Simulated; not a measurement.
# Sn: electron bands

Sn in the cubic space group Fd3̄m, with a = 6.467 Å. The plot shows bands taken from a PBE calculation with spin–orbit coupling by the program (a plane-wave cutoff of 420 eV and 6 × 6 × 6 k-points). Dots are the computed points. Zero is the Fermi level.

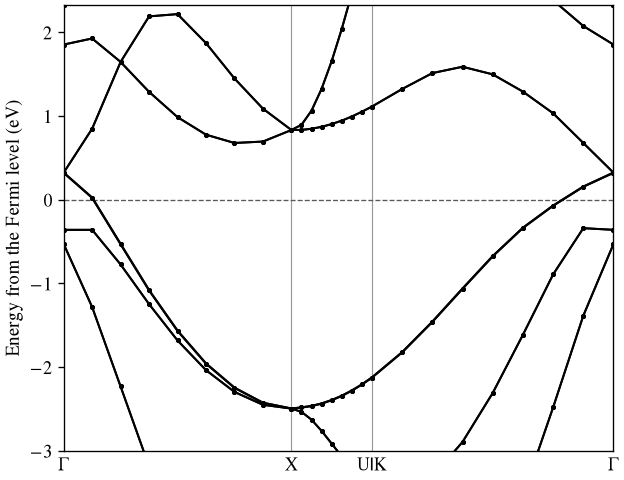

One band crosses the Fermi level on these lines, each for both spins, so there is no gap. It runs from −2.50 eV at X to 0.32 eV at Γ.

Cost of the run (SCF and bands, PBE, spin-orbit, Sn, 2 atoms, k-mesh 6×6×6, cutoff 420 eV): 3.6 s of wall time on 4 threads of AMD EPYC 9B14 (Zen 4), shared host.
